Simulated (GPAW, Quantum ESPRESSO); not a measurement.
## TiAg (P4/mmm): the Ti K absorption edge

Aim: the Ti K edge of TiAg (P4/mmm) by two routes, a Lanczos recursion (XSpectra) and a sum over empty bands (GPAW), to see which features are robust.

Program: Quantum ESPRESSO 7.5. Level of theory: core-hole supercells, plane-wave PAW LDA (first program; GPAW 26.7.0 follows as the second). Results are calculated unless marked as measured.

**1. Set-up**

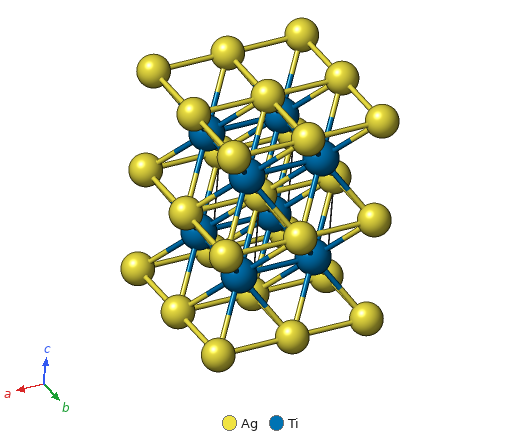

The cell as given, from a free direction (silver yellow, titanium blue). 2×2×2 cells are drawn. Some periodic images of atoms are drawn too.

As a file:

```cif
data_structure
_symmetry_space_group_name_H-M 'P4/mmm'
_symmetry_Int_Tables_number 123
_cell_length_a 2.9020
_cell_length_b 2.9020
_cell_length_c 4.0770
_cell_angle_alpha 90.000
_cell_angle_beta 90.000
_cell_angle_gamma 90.000
_cell_volume 34.33
loop_
_atom_site_label
_atom_site_type_symbol
_atom_site_symmetry_multiplicity
_atom_site_Wyckoff_symbol
_atom_site_fract_x
_atom_site_fract_y
_atom_site_fract_z
_atom_site_occupancy
Ag1 Ag 1 a 0.00000 0.00000 0.00000 1
Ti1 Ti 1 d 0.50000 0.50000 0.50000 1
```

**2. Ground state of the crystal (Quantum ESPRESSO)**

The ground state comes first: it tells whether the system has a gap, which decides how the excited electron is treated.

The PAW data sets are made with ld1.x, with reconstruction data.

scf.in reads:

```
&control
   calculation='scf', prefix='x', pseudo_dir='../pp', outdir='tmp', tprnfor=.true.
/
&system
   ibrav=0, nat=2, ntyp=2, nbnd=12
   ecutwfc=45, ecutrho=310
   occupations='smearing', smearing='mv', degauss=0.015
/
&electrons
   conv_thr=2.0e-08, electron_maxstep=120
   mixing_beta=0.5
/
ATOMIC_SPECIES
Ag 1.0 Ag.lda-n-kjpaw.UPF
Ti3 1.0 Ti.lda-nx-kjpaw.UPF
CELL_PARAMETERS angstrom
  2.90200000 0.00000000 0.00000000
  0.00000000 2.90200000 0.00000000
  0.00000000 0.00000000 4.07700000
ATOMIC_POSITIONS crystal
Ag   0.00000000 0.00000000 0.00000000
Ti3  0.50000000 0.50000000 0.50000000
K_POINTS automatic
9 9 7 0 0 0
```

On the command line:

```bash
OMP_NUM_THREADS=1 mpirun --oversubscribe --bind-to none -np 4 pw.x -nk 4 -in scf.in > scf.out
```

Log:

```text
     [... banner and references ...]
using ibrav=0 with symmetry is DISCOURAGED, use correct ibrav instead

     G-vector sticks info
     --------------------

     Using Slab Decomposition

     bravais-lattice index     =            0
     lattice parameter (alat)  =       5.4840  a.u.
     unit-cell volume          =     231.7033 (a.u.)^3
     number of atoms/cell      =            2
     number of atomic types    =            2
     number of electrons       =        15.00
     number of Kohn-Sham states=           12
     kinetic-energy cutoff     =      45.0000  Ry
     charge density cutoff     =     310.0000  Ry
     scf convergence threshold =      2.0E-08
     mixing beta               =       0.5000
     number of iterations used =            8  plain     mixing
     Exchange-correlation= SLA  PZ   NOGX NOGC
                           (   1   1   0   0   0   0   0)

     celldm(1)=   5.483985  celldm(2)=   0.000000  celldm(3)=   0.000000
     celldm(4)=   0.000000  celldm(5)=   0.000000  celldm(6)=   0.000000

     crystal axes: (cart. coord. in units of alat)
               a(1) = (   1.000000   0.000000   0.000000 )
               a(2) = (   0.000000   1.000000   0.000000 )
               a(3) = (   0.000000   0.000000   1.404893 )

     reciprocal axes: (cart. coord. in units 2 pi/alat)
               b(1) = (  1.000000  0.000000  0.000000 )
               b(2) = (  0.000000  1.000000  0.000000 )
               b(3) = (  0.000000  0.000000  0.711798 )

     PseudoPot. #1 for Ag:     Pseudo is Projector augmented-wave + core cor, Zval = 11.0

     PseudoPot. #2 for Ti:     Pseudo is Projector augmented-wave + core cor, Zval =  4.0

     atomic species   valence    mass     pseudopotential
     Ag               11.00     1.00000     Ag( 1.00)
     Ti3               4.00     1.00000     Ti( 1.00)

     16 Sym. Ops., with inversion, found

   Cartesian axes

     site n.     atom                  positions (alat units)
         1        Ag     tau(   1) = (   0.0000000   0.0000000   0.0000000  )
         2        Ti3    tau(   2) = (   0.5000000   0.5000000   0.7024466  )

     number of k points=    60  Marzari-Vanderbilt smearing, width (Ry)=  0.0150
                       cart. coord. in units 2pi/alat
        k(    1) = (   0.0000000   0.0000000   0.0000000), wk =   0.0035273
        k(    2) = (   0.0000000   0.0000000   0.1016854), wk =   0.0070547
        k(    3) = (   0.0000000   0.0000000   0.2033708), wk =   0.0070547
        k(    4) = (   0.0000000   0.0000000   0.3050562), wk =   0.0070547
        k(    5) = (   0.0000000   0.1111111   0.0000000), wk =   0.0141093
[...]
k(   58) = (   0.4444444   0.4444444   0.1016854), wk =   0.0282187
        k(   59) = (   0.4444444   0.4444444   0.2033708), wk =   0.0282187
        k(   60) = (   0.4444444   0.4444444   0.3050562), wk =   0.0282187

     Dense  grid:    21423 G-vectors     FFT dimensions: (  32,  32,  45)

     Smooth grid:     9429 G-vectors     FFT dimensions: (  24,  24,  36)

     Initial potential from superposition of free atoms

     starting charge      14.9985, renormalised to      15.0000
     Starting wfcs are   18 randomized atomic wfcs
     Checking if some PAW data can be deallocated...

     per-process dynamical memory:    36.1 Mb

     Self-consistent Calculation

     iteration #  1     ecut=    45.00 Ry     beta= 0.50
     Davidson diagonalization with overlap
     ethr =  1.00E-02,  avg # of iterations =  2.0

     Threshold (ethr) on eigenvalues was too large:
     Diagonalizing with lowered threshold

     Davidson diagonalization with overlap
     ethr =  4.59E-04,  avg # of iterations =  3.9

     total energy              =    -429.29241450 Ry
     estimated scf accuracy    <       0.11290964 Ry

     iteration #  2     ecut=    45.00 Ry     beta= 0.50
     Davidson diagonalization with overlap
     ethr =  7.53E-04,  avg # of iterations =  2.0

     total energy              =    -429.31279391 Ry
     estimated scf accuracy    <       0.13126512 Ry

     iteration #  3     ecut=    45.00 Ry     beta= 0.50
     Davidson diagonalization with overlap
     ethr =  7.53E-04,  avg # of iterations =  1.6

     total energy              =    -429.33414440 Ry
     estimated scf accuracy    <       0.00277593 Ry

     iteration #  4     ecut=    45.00 Ry     beta= 0.50
     Davidson diagonalization with overlap
     ethr =  1.85E-05,  avg # of iterations =  3.4

     total energy              =    -429.33545813 Ry
     estimated scf accuracy    <       0.00036843 Ry

     iteration #  5     ecut=    45.00 Ry     beta= 0.50
     Davidson diagonalization with overlap
     ethr =  2.46E-06,  avg # of iterations =  3.2

     total energy              =    -429.33553254 Ry
     estimated scf accuracy    <       0.00004233 Ry

     iteration #  6     ecut=    45.00 Ry     beta= 0.50
     Davidson diagonalization with overlap
     ethr =  2.82E-07,  avg # of iterations =  2.5

     total energy              =    -429.33554054 Ry
     estimated scf accuracy    <       0.00000952 Ry

     iteration #  7     ecut=    45.00 Ry     beta= 0.50
     Davidson diagonalization with overlap
     ethr =  6.35E-08,  avg # of iterations =  2.9

     total energy              =    -429.33554386 Ry
     estimated scf accuracy    <       0.00000515 Ry

     iteration #  8     ecut=    45.00 Ry     beta= 0.50
     Davidson diagonalization with overlap
     ethr =  3.43E-08,  avg # of iterations =  1.1

     total energy              =    -429.33554440 Ry
     estimated scf accuracy    <       0.00000018 Ry

     iteration #  9     ecut=    45.00 Ry     beta= 0.50
     Davidson diagonalization with overlap
     ethr =  1.18E-09,  avg # of iterations =  4.5

     End of self-consistent calculation

          k = 0.0000 0.0000 0.0000 (  1189 PWs)   bands (ev):

     2.9994   4.2887   4.4071   5.8922   5.8922   6.5168   9.7905  10.2096
    12.3371  12.5337  12.5337  13.0636

          k = 0.0000 0.0000 0.1017 (  1177 PWs)   bands (ev):

     3.1935   4.3105   4.4932   5.9108   5.9108   6.5209   9.7378   9.7870
    11.8608  12.4073  12.4073  13.0538

          k = 0.0000 0.0000 0.2034 (  1172 PWs)   bands (ev):

     3.6782   4.3604   4.8004   5.9540   5.9540   6.5299   8.5020   9.6190
    11.3320  12.1398  12.1398  13.0317

          k = 0.0000 0.0000 0.3051 (  1176 PWs)   bands (ev):

     4.0640   4.4016   5.5772   5.9898   5.9898   6.5373   6.9320   9.5233
    11.1095  11.9388  11.9388  13.0139

          k = 0.0000 0.1111 0.0000 (  1181 PWs)   bands (ev):

     3.2574   4.3872   4.5294   5.7585   5.9206   6.4273   9.8780  10.2953
    11.3111  12.5129  12.8697  13.8258

[...]
k = 0.4444 0.4444 0.1017 (  1202 PWs)   bands (ev):

     4.1628   4.7527   4.7555   5.2712   7.0442   9.3268  10.5233  10.8327
    12.0737  13.0456  13.0607  14.2650

          k = 0.4444 0.4444 0.2034 (  1191 PWs)   bands (ev):

     4.2897   4.8499   4.8617   5.6611   7.0315   8.9573   9.6635   9.9852
    12.0938  13.4868  14.3458  15.3118

          k = 0.4444 0.4444 0.3051 (  1190 PWs)   bands (ev):

     4.3986   4.9288   4.9588   6.0781   7.0175   8.5530   9.1683   9.5124
    12.0827  13.5704  15.5624  16.6514

     the Fermi energy is    10.3040 ev

!    total energy              =    -429.33554453 Ry
     total all-electron energy =    -12326.520823 Ry
     estimated scf accuracy    <          3.2E-09 Ry
     smearing contrib. (-TS)   =      -0.00017838 Ry
     internal energy E=F+TS    =    -429.33536614 Ry

     The total energy is F=E-TS. E is the sum of the following terms:
     one-electron contribution =      -6.12720517 Ry
     hartree contribution      =      20.98366398 Ry
     xc contribution           =     -42.07680909 Ry
     ewald contribution        =     -73.83130274 Ry
     one-center paw contrib.   =    -328.28371312 Ry

     convergence has been achieved in   9 iterations

     Forces acting on atoms (cartesian axes, Ry/au):

     atom    1 type  1   force =     0.00000000    0.00000000    0.00000000
     atom    2 type  2   force =     0.00000000    0.00000000    0.00000000

     Total force =     0.000000     Total SCF correction =     0.000000

     XML data file, charge density, pseudopotentials, collected wavefunctions

=------------------------------------------------------------------------------=
   JOB DONE.
=------------------------------------------------------------------------------=
```

Elapsed: 5 s, on 4 MPI ranks of Arm Neoverse V1, shared host; peak memory 0.08 GiB; 20 s of CPU time.

Absorbing atoms carry a label of their own (element plus a letter or digit), as the spectrum program needs them as separate species.

The mesh shows no gap, so the system is treated as a metal and the core electron is put at the Fermi level (neutral cell).

**3. Spectrum without a core hole, Ti atom 2 (Quantum ESPRESSO)**

This cheap baseline ignores the attraction of the hole: it shows the absorber's empty states as they are in the ground state.

The absorber has 8 Ag at 2.89 Å and 4 Ti at 2.90 Å (cuboctahedral, site symmetry 4/mmm).

xspectra.in reads:

```
&input_xspectra
   calculation='xanes_dipole', edge='K'
   prefix='x', outdir='tmp', xiabs=2, xe0=10.304
   xonly_plot=.false., x_save_file='xanes.sav'
   xniter=3000, xcheck_conv=20, xerror=0.005
   xcoordcrys=.false., xepsilon(1)=1, xepsilon(2)=0, xepsilon(3)=0
/
&plot
   xnepoint=352, xemin=-10, xemax=45, terminator=.true., cut_occ_states=.true.
   xgamma=0.47
/
&pseudos
   filecore='../Ti.wfc'
/
&cut_occ
   cut_desmooth=0.1, cut_stepl=0.05, cut_stepu=0.05, cut_ierror=1e-5
/
8 8 6 0 0 0
```

On the command line:

```bash
OMP_NUM_THREADS=1 mpirun --oversubscribe --bind-to none -np 4 xspectra.x -nk 4 -in xspectra.in > xspectra.out
```

Log:

```text
     [... banner and references ...]
Reading input_file

     calculation: xanes_dipole

     xepsilon  [cartesian coordinates]:   1.000000   0.000000   0.000000

     xonly_plot: FALSE
        => complete calculation: Lanczos + spectrum plot

     filecore (core-wavefunction file): ../Ti.wfc

     main plot parameters:
        cut_occ_states: TRUE
        gamma_mode:  constant
        -> using xgamma [eV]:  0.47
        xemin [eV]: -10.00
        xemax [eV]:  45.00
        xnepoint:  352
        xe0 [eV]:  10.304000 (energy zero read in input file)

[...]
Results of STEP 1 successfully written in x_save_file
     x_save_file name:
     ->  xanes.sav
     x_save_file version:  2

     ... End STEP 1 ...

     ... Begin STEP 2 ...

     The spectrum is calculated using the following parameters:
        xe0 [eV]:   10.3040
        the occupied states are elimintate from the spectrum
        xemin [eV]: -10.00
        xemax [eV]:  45.00
        xnepoint:  352
        constant broadening parameter [eV]:    0.470
        Core level energy [eV]:  -4966.
         (from electron binding energy of neutral atoms in X-ray data booklet)

     Cross-section successfully written in xanes.dat

     ... End STEP 2 ...

                                END JOB XSpectra
```

The job ended after 23 s (4 MPI ranks; peak memory 0.08 GiB; 93 s of CPU time).

The Ti K spectrum, Ti atom 2, no core hole (energy from the energy zero of the input (xe0, at the border of filled and empty states); intensity scaled to a mean of 1 over the first 20 eV; the points at xe0, where the cut of filled states can leave a spike, are interpolated; polarised curves are means over the symmetry-equivalent atoms):

| E (eV) | isotropic | ε ⊥ c | ε ∥ c |
| --- | --- | --- | --- |
| -2.0 | 0.05 | 0.06 | 0.04 |
| -0.5 | 0.19 | 0.23 | 0.10 |
| 1.0 | 0.41 | 0.47 | 0.28 |
| 2.5 | 0.48 | 0.54 | 0.37 |
| 4.0 | 0.48 | 0.41 | 0.64 |
| 5.5 | 0.45 | 0.41 | 0.54 |
| 7.0 | 0.63 | 0.65 | 0.59 |
| 8.5 | 0.88 | 0.81 | 1.03 |
| 10.0 | 1.12 | 1.13 | 1.09 |
| 11.5 | 1.42 | 1.46 | 1.33 |
| 13.0 | 1.60 | 1.53 | 1.73 |
| 14.5 | 1.32 | 1.33 | 1.32 |
| 16.0 | 1.03 | 1.11 | 0.86 |
| 17.5 | 1.25 | 1.24 | 1.28 |
| 19.0 | 1.91 | 1.85 | 2.04 |
| 20.5 | 1.14 | 1.11 | 1.21 |
| 22.0 | 1.08 | 1.09 | 1.05 |
| 23.5 | 1.15 | 1.20 | 1.05 |
| 25.0 | 1.06 | 1.11 | 0.95 |
| 26.5 | 0.82 | 0.84 | 0.78 |
| 28.0 | 1.07 | 1.02 | 1.19 |
| 29.5 | 0.84 | 0.88 | 0.76 |
| 31.0 | 1.07 | 1.11 | 0.98 |

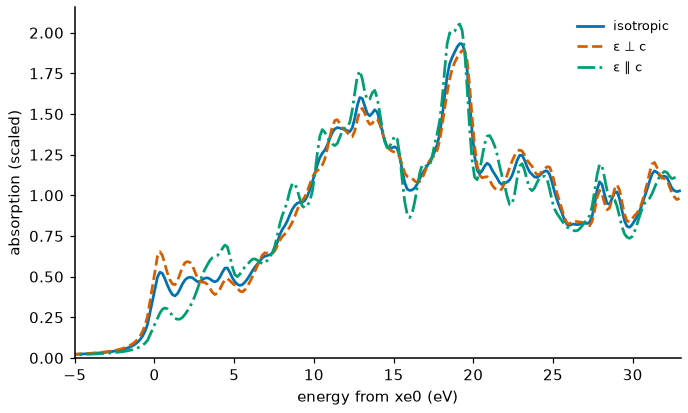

The Ti K edge, Ti atom 2, no core hole: main maxima at 12.9, 13.8 and 19.1 eV.

Main maxima below 30 eV (height): 0.3 eV (0.53), 4.6 eV (0.55), 12.9 eV (1.60), 13.8 eV (1.53), 19.1 eV (1.93), 20.9 eV (1.20), 23.1 eV (1.25) and 24.6 eV (1.15). A K edge sees empty p states. The weak features of the first eV are p character mixed into the empty d bands; the main 4p edge lies above them.

**4. Another broadening**

The final state's lifetime shortens with energy, so measured features broaden above the edge; the saved Lanczos coefficients are redrawn with a width that grows.

xspectra_plot.in reads:

```
&input_xspectra
   calculation='xanes_dipole', edge='K'
   prefix='x', outdir='tmp', xiabs=2, xe0=10.304
   xonly_plot=.true., x_save_file='xanes.sav'
   xniter=3000, xcheck_conv=20, xerror=0.005
   xcoordcrys=.false., xepsilon(1)=1, xepsilon(2)=0, xepsilon(3)=0
/
&plot
   xnepoint=352, xemin=-10, xemax=45, terminator=.true., cut_occ_states=.true.
   gamma_mode='variable', gamma_energy(1)=4, gamma_energy(2)=25, gamma_value(1)=0.47, gamma_value(2)=4
/
&pseudos
   filecore='../Ti.wfc'
/
&cut_occ
   cut_desmooth=0.1, cut_stepl=0.05, cut_stepu=0.05, cut_ierror=1e-5
/
8 8 6 0 0 0
```

On the command line:

```bash
OMP_NUM_THREADS=1 xspectra.x -in xspectra_plot.in > xspectra_plot.out
```

Log:

```text
     [... banner and references ...]
Reading input_file
     -------------------------------------------------------------------------

     calculation: xanes_dipole

     xonly_plot: TRUE
        => only the spectrum plot

     main plot parameters:
        cut_occ_states: TRUE
        gamma_mode:  variable
        -> first, constant up to point ( 4.00, 0.47) [eV]
        -> then, linear up to point (25.00, 4.00) [eV]
        -> finally, constant up to xemax
        xemin [eV]: -10.00
        xemax [eV]:  45.00
        xnepoint:  352
[...]
xemin [eV]: -10.00
        xemax [eV]:  45.00
        xnepoint:  352
        energy-dependent broadening parameter:
         -> first, constant up to point ( 4.00, 0.47) [eV]
         -> then, linear up to point (25.00, 4.00) [eV]
         -> finally, constant up to xemax
        Core level energy [eV]:  -4966.
         (from electron binding energy of neutral atoms in X-ray data booklet)

     Cross-section successfully written in xanes.dat

     -------------------------------------------------------------------------
                                END JOB XSpectra
     -------------------------------------------------------------------------
[key lines of the parts left out:]
Fermi level [eV]:  10.6620
```

It took 5.9 s on 1 MPI rank; peak memory 0.07 GiB.

With a Lorentzian half width 0.47 eV up to 4 eV, rising linearly to 4 eV at 25 eV, the maxima are 0.3 eV (0.58), 2.2 eV (0.55), 4.4 eV (0.60), 13.0 eV (1.39) and 18.5 eV (1.36).

**5. Supercell without a hole, the energy reference (Quantum ESPRESSO)**

The photon energy needs a difference of total energies, so the cell and mesh of the coming hole run are first run without a hole.

scf.in reads:

```
&control
   calculation='scf', prefix='x', pseudo_dir='../pp', outdir='tmp', tprnfor=.true.
/
&system
   ibrav=0, nat=8, ntyp=2, nbnd=37
   ecutwfc=45, ecutrho=310
   occupations='smearing', smearing='mv', degauss=0.015
/
&electrons
   conv_thr=8.0e-08, electron_maxstep=120
   mixing_beta=0.5
/
ATOMIC_SPECIES
Ag 1.0 Ag.lda-n-kjpaw.UPF
Ti 1.0 Ti.lda-nx-kjpaw.UPF
CELL_PARAMETERS angstrom
  2.90200000 2.90200000 4.07700000
  -2.90200000 2.90200000 -4.07700000
  -2.90200000 2.90200000 4.07700000
ATOMIC_POSITIONS crystal
Ag   0.00000000 0.00000000 0.00000000
Ag   0.50000000 0.50000000 0.00000000
Ag   0.00000000 0.50000000 0.50000000
Ag   0.50000000 0.00000000 0.50000000
Ti   0.50000000 0.00000000 0.00000000
Ti   0.00000000 0.50000000 0.00000000
Ti   0.50000000 0.50000000 0.50000000
Ti   0.00000000 0.00000000 0.50000000
K_POINTS automatic
6 6 6 0 0 0
```

On the command line:

```bash
OMP_NUM_THREADS=1 mpirun --oversubscribe --bind-to none -np 4 pw.x -nk 4 -in scf.in > scf.out
```

Log:

```text
     [... banner and references ...]
[banner, memory and clock lines left out]
Found identity + ( -0.5000 -0.5000  0.0000) symmetry
     This is a supercell, fractional translations are disabled
     using ibrav=0 with symmetry is DISCOURAGED, use correct ibrav instead

     G-vector sticks info

     bravais-lattice index     =            0
     lattice parameter (alat)  =      10.9319  a.u.
     unit-cell volume          =     926.8130 (a.u.)^3
[...]
atom    1 type  1   force =     0.00000000   -0.00000000   -0.00000000
     atom    2 type  1   force =     0.00000000    0.00000000    0.00000000
     atom    3 type  1   force =     0.00000000   -0.00000000    0.00000000
[...]
atom    7 type  2   force =     0.00000000    0.00000000    0.00000000
     atom    8 type  2   force =     0.00000000    0.00000000   -0.00000000

     Total force =     0.000000     Total SCF correction =     0.000000

     XML data file, charge density, pseudopotentials, collected wavefunctions
[key lines of the parts left out:]
!    total energy              =   -1717.34182169 Ry
the Fermi energy is    10.3608 ev
convergence has been achieved in  12 iterations
```

Run time: 54 s. Hardware: 4 MPI ranks; peak memory 0.2 GiB.

Reference energy: -670843.434 eV with the cores included.

(Part 1 of 4 ends here.)

[Banner, clock and machine lines of the logs are left out without a mark of their own.]

[Logs are printed without paths, hosts, clocks, repeated set-up lines and the standing remarks that a program may print on its own settings, such as how far it seeks lower states.]

[Hosts, paths, dates, database ids (printed as entryN), source tags and the programs' standing remarks are cut or masked in the printed files.]

[Lists of maxima count a maximum above −3 eV only where it reaches 4 % of the highest in the window and stands out from its surroundings by 2 % of it (1.5 % where it reaches 55 %); shoulders and weaker maxima are passed over, and of the rest the first, up to two pre-edge ones and the few strongest are named.]
